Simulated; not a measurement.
# I_C in SiC (P6_3mc), charge 0, part 2 of 2

One charge state (0) of a substitutional impurity in SiC (P6_3mc), run in a cell of 108 host atoms with 1 C taken out and 1 I put in.

Plane-wave PAW DFT, r2SCAN; relaxation and single points of a defect supercell.

So far. Step 2 (Geometry, r2SCAN): Among the atoms that came to bonding distance: Si89–Si17 2.56 Å (from 3.08); Si89–Si77 2.55 Å (from 3.08); Si53–Si5 2.56 Å (from 3.08).

**3. Single point on the relaxed structure**

Level of this step: plane-wave PAW DFT, r2SCAN; single point of a neutral defect supercell on the structure relaxed with r2SCAN; PAW set soft_1.

Defect states can disperse in a cell of this size, so the energy is taken again at a 2×2×2 shifted mesh, on the relaxed structure. This run also reports how far each state near the gap is spread, and the spin density at the nuclei.

The sampling is now a 2×2×2 shifted mesh.

File q0_M1.point/input.yaml:

```yaml
crystal:
  checkpoint: "../q0_M1.relax.run"
  host: checkpoint
basis:
  ecutwfc: 500
  xc_grid: 2
hamiltonian:
  xc: r2scan
  pseudopotentials: { kind: paw, paw: { folder: soft_1 } }
kpoints:
  mp_grid: { grid: [2, 2, 2], shift: [0.5, 0.5, 0.5] }
magnetization:
  spin_polarized: true
  initial_magnetization: 1
  spin_locking: { lock_magnetization: hard }
scf:
  occupations: { method: fermi_dirac, width: 0.01 }
  max_iter: 60
output:
  forces: true
  eigenvalues: true
  charged_corrections:
    epsilon: [7.09, 7.09, 7.35]
    static_epsilon: [10.43, 10.43, 10.95]
    defect_position: [0.555556, 0.444444, 0.541528]
  eigenstates: { localisation: true }
  populations: true
  efg: {}
checkpoint:
  read: "../q0_M1.relax.run"
  write: "../q0_M1.point.run"
  compress: false
  write_wavefunctions: false
  write_every: 100000
```

Started as:

```
dft run input.yaml --threads 4 --pin off --max-ram 15073MiB --backend cpu --events-out ev --progress --plain --runs-dir out
```

Numbers of over 12 decimals in the logs are rounded to 6 here.

Output:

```text
[...]
crystal.checkpoint: the structure is that of <dir>, a `relax` run, at its step 14: its result, under r2scan at a charge of 0 e; 108 atoms read, 0 with a starting moment; crystal.structure_sha256 for this input is
I: output.efg is read without spin–orbit coupling, which moves field gradients at and beside such atoms by some per cent and up to a factor of two; PAW files take it under magnetization.noncollinear and magnetization.spin_orbit
[...]
Crystal: 108 atoms, lattice volume = 1116.095 Å³
Basis set: ecut = 500 eV, 28399 PW (Γ), exchange–correlation on 144×144×240 points (8 copies of the dense FFT grid, shifted against one another)
Bands: 331, of which v1, the nominal top of the filled ones, is band 223 counted from 1 (222 counted from 0)
Symmetry: 1 space group operations
[...]
k-points: 4 of 8 (time reversal used)
[...]
Stability of the state it starts from, as read at its close in the collinear treatment: not read, because the mixer in use, unlike msr1, does not test its closes by its own steps (another_mixer); its run was given moments
Starting moments: Σ|m| = 1 μB on 108 of 108 sites; this step starts from the density that it was given
[...]
SCF iter  12: F=-55397.185277 eV  HF=-55397.185277 eV  |F-HF|=1.83e-9  |Δ(HF+E_count)|=   6.94e-9  Δρ=4.41e-7 (↑4.28e-7 ↓4.41e-7)  dr2=6.33e-9  dr2_τ=2.39e-11  dr2_m=2.53e-10  M=1.000 μB ∫|m|=2.266 μB  ethr=5.06e-12  ⟨swp⟩=3.8  Hψ=6210  notcnv=0
SCF 1 converged in 12 iterations: F = -55397.185277 eV  dr2 = 6.33e-9
[...]
this state was not tested for a lower state beside it, because the mixer in use, unlike msr1, does not test its closes by its own steps (another_mixer; see scf.mixing.algorithm and scf.lower_state_search)
SCF converged after 12 iterations
Magnetization: 1.0000 μB (223.0000 up, 222.0000 down)
Absolute magnetization: 2.2727 μB (∫|ρ↑−ρ↓|, with the PAW one-centre terms)
[...]
Per-site moments (μB) at R_I (Å): [(-0.000586718, 0.774824), (0.00169387, 0.768795), (0.00110486, 0.773550), [... 105 left out ...]
Free energy (F): -55397.185277 eV
[...]
Internal energy: -55397.185277 eV  (E = F + TS)
E sigma→0 (E₀):  -55397.185277 eV
Fermi energy:    12.107434 (↑ 12.111323, ↓ 11.986048) eV
[...]
--- Forces (eV/Å), atoms counted from 1 ---
  atom   1  Si     0.00548626    -0.00059214     0.03463872
  atom   2  Si    -0.04373807     0.02587376     0.12645181
  [... 8 atoms left out ...]
  atom  11  C     -0.04457748    -0.01768659    -0.06245181
  [... 35 atoms left out ...]
  atom  47  C      0.05833344    -0.00669535    -0.04719439
  [... 3 atoms left out ...]
  atom  51  Si     0.00576742    -0.00738981     0.06494219
  [... 1 atom left out ...]
  atom  53  Si    -0.19779726    -0.18773410    -0.05384583
  [... 5 atoms left out ...]
  atom  59  I      0.20717312     0.09721786     0.04095240
  [... 11 atoms left out ...]
  atom  71  C     -0.10795297     0.03325722    -0.01876266
  [... 17 atoms left out ...]
  atom  89  Si    -0.01148714     0.01421194     0.05991706
  [... 5 atoms left out ...]
  atom  95  C     -0.00326543    -0.09594860    -0.10066057
  [... 5 atoms left out ...]
  atom 101  Si     0.04378180    -0.26409122     0.11379134
  [... 5 atoms left out ...]
  atom 107  C     -0.25371646     0.01955231    -0.17907554
  [... 1 atom left out ...]
  max |Σ_I F_I| component: 1.73e-2 eV/Å
--- PAW observables at the nuclei: V_zz in 10²¹ V/m², potentials from the cell's mean, atoms counted from 1 ---
  [... 20 lines on atoms farther from the defect left out ...]
  atom  11  C  V_zz =    +0.871354   η = 0.8118   by run symmetry: allowed
            electrostatic potential = -419.000122 V   contact ρ = 865.810077 e/Å³   contact ρ_s (e/Å³): all electrons +0.337134, valence +0.348838
  [... 70 lines on atoms farther from the defect left out ...]
  atom  47  C  V_zz =    +0.791218   η = 0.7910   by run symmetry: allowed
[...]
atom  51  Si V_zz =    +5.305958   η = 0.0204   by run symmetry: allowed
[...]
atom  53  Si V_zz =    +4.278404   η = 0.1497   by run symmetry: allowed
[...]
atom  59  I  V_zz =   +13.352022   η = 0.9153   by run symmetry: allowed
[...]
atom  71  C  V_zz =    +0.814766   η = 0.8795   by run symmetry: allowed
[...]
atom  89  Si V_zz =    +3.965420   η = 0.1202   by run symmetry: allowed
[...]
atom  95  C  V_zz =    +0.860406   η = 0.8494   by run symmetry: allowed
[...]
atom 101  Si V_zz =    +8.363403   η = 0.0682   by run symmetry: allowed
[...]
atom 107  C  V_zz =    +0.922414   η = 0.6995   by run symmetry: allowed
[...]
--- Band table (eV; the first three rows and the last of 8) ---
[...]
[... further k-points left out ...]
--- Löwdin populations: 108 sites ---
  site symbol       q [e]    m [muB]
     0     Si      2.9325    -0.0027
     1     Si      2.9359     0.0041
  [... 8 atoms left out ...]
    10      C      4.9905     0.0459
  [... 35 atoms left out ...]
    46      C      4.9932     0.0508
  [... 3 atoms left out ...]
    50     Si      3.1610    -0.2221
  [... 1 atom left out ...]
    52     Si      3.1948     0.2833
  [... 5 atoms left out ...]
    58      I     16.3683     0.0451
  [... 11 atoms left out ...]
    70      C      4.9863     0.0268
  [... 17 atoms left out ...]
    88     Si      3.1981     0.2961
  [... 5 atoms left out ...]
    94      C      4.9902     0.0512
  [... 5 atoms left out ...]
   100     Si      3.0903    -0.0026
  [... 5 atoms left out ...]
   106      C      4.9865     0.0279
  [... 1 atom left out ...]
  spilling = 0.010801 (of n_electrons = 445.000000)
```

Elapsed: 3.6 min, on 4 threads of Intel Xeon 6975P-C (Granite Rapids), shared host; peak memory 9.4 GiB.

Under r2SCAN at a 2×2×2 shifted mesh the largest force component on this structure is 0.27 eV/Å, so it isn't at rest in these settings.

From eigenstates.tsv, first k-point; energies on the run's zero. The participation number counts the atoms that a state is spread over, of 108; bands count from 0.

```tsv
spin	band	energy (eV)	occupation	participation	largest share on	share
down	216	9.126	1.00	60.4	C23	0.04
down	217	9.195	1.00	72.4	C67	0.03
down	218	9.228	1.00	69.8	C93	0.03
down	219	9.336	1.00	74.2	I59	0.03
down	220	9.453	1.00	68.4	I59	0.04
down	221	11.672	1.00	23.4	Si51	0.17
down	222	12.483	0.00	89.4	Si89	0.04
down	223	12.627	0.00	71.6	Si64	0.03
down	224	12.780	0.00	70.4	Si89	0.06
down	225	12.824	0.00	51.7	Si101	0.06
down	226	13.005	0.00	85.6	Si53	0.03
up	217	9.189	1.00	72.7	C79	0.03
up	218	9.222	1.00	67.9	C93	0.04
up	219	9.325	1.00	75.2	I59	0.03
up	220	9.438	1.00	74.5	I59	0.03
up	221	11.408	1.00	24.2	Si89	0.13
up	222	11.916	1.00	26.0	Si89	0.10
up	223	12.561	0.00	74.9	Si88	0.02
up	224	12.638	0.00	68.9	Si76	0.02
up	225	12.849	0.00	62.3	Si51	0.05
up	226	13.006	0.00	65.7	Si51	0.06
up	227	13.091	0.00	70.6	Si51	0.05
```

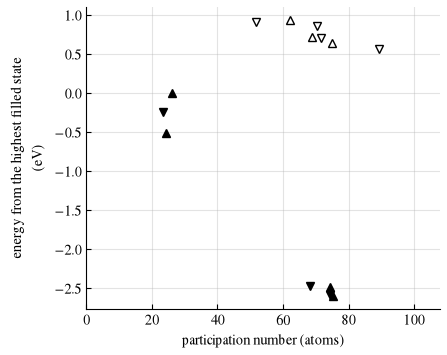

States next to the filling edge at the first k-point: energy against spread. Filled marks are occupied, open marks empty; triangles up and down are the spins.

Under r2SCAN at the first k-point of a 2×2×2 shifted mesh, the highest filled state is spin up, spread over 26 of 108 atoms, and the lowest empty one, 0.57 eV above it, is spin down, spread over 89 of 108 atoms.

Valence electrons by atom (Löwdin), nearest atoms first, with the excess over far atoms of the same element, which can also hold differences between inequivalent host sites (the log counts sites from 0):

```tsv
atom	distance from the centre (Å)	electrons	excess
I59	0.07	16.368	-
Si101	2.34	3.090	0.151
Si51	2.51	3.161	0.222
Si89	2.52	3.198	0.259
Si53	2.52	3.195	0.256
C95	3.11	4.990	0.008
C47	3.11	4.993	0.011
C11	3.13	4.990	0.008
```

The largest moments in the atoms' spheres: Si89 0.06, Si53 0.06, Si51 -0.05, C47 0.03, C95 0.03, C11 0.03 μB.

From the caveats of place-levels on the r2SCAN run of this state at a 2×2×2 shifted mesh, each cut to its opening words:

- charge 0 (1 μB): its sublattices stand up to 0.0500 Å off the host's, which by the two runs' forces adds about +0.03 eV to its energy against the host's, and moves the band [...]
- charge 0 (1 μB): flagged: stability check not made

**4. Summary of results**

* charge: 0
* total moment: 1.00 μB, locked in the input
* energy gained in the first finished relaxation of this state as set up: 22.19 eV, from the randomly displaced start
* largest displacement from the ideal sites: 0.63 Å
* neighbours of I59: Si 2.41, Si 2.48, Si 2.49, Si 2.51, C 3.07, C 3.07, C 3.11, C 3.12, C 3.13 Å
* move of I59 off its site: 0.07 Å
* highest filled state at the first k-point: spin up, spread over 26 of 108 atoms
* lowest empty state at the first k-point: 0.57 eV above it, spin down, spread over 89 of 108 atoms

In words: At charge 0 the cell relaxes by 22.19 eV from its start (a figure that depends in part on that start) in its first finished relaxation; after the last one (r2SCAN) atoms stand up to 0.63 Å from the ideal sites; at the first k-point the highest filled state is spread over 26 of 108 atoms and the lowest empty one lies 0.57 eV above it. place-levels (r2SCAN) holds charge 0 at 1 μB, and puts (+1/0) at 2.09 eV and (0/−1) at 2.56 eV (with band filling) above the valence top, with a gap of 2.37 eV. The energy fell by 22.188 eV from the randomly displaced start; against the sites as typed, Si89 ends farthest off, by 0.63 Å, once the mean shift is taken out. Limits: r2SCAN makes the gap too small and tends to spread out bound carriers; spin–orbit coupling, which can matter with heavy atoms, is left out; force components of up to 0.27 eV/Å remain in a run at the final settings.

[Logs are printed without paths, hosts, clocks, repeated set-up lines and the standing remarks that a program may print on its own settings, such as how far it seeks lower states.]

[Hosts, paths, dates, database ids (printed as entryN), source tags and the programs' standing remarks are cut or masked in the printed files.]

[A defect's name tells the site on which it was built; relaxed atoms can leave that site.]

[For some hosts the program warned that the k-mesh of the response run may be too coarse for force constants and the static dielectric constant; such warnings are not shown here.]
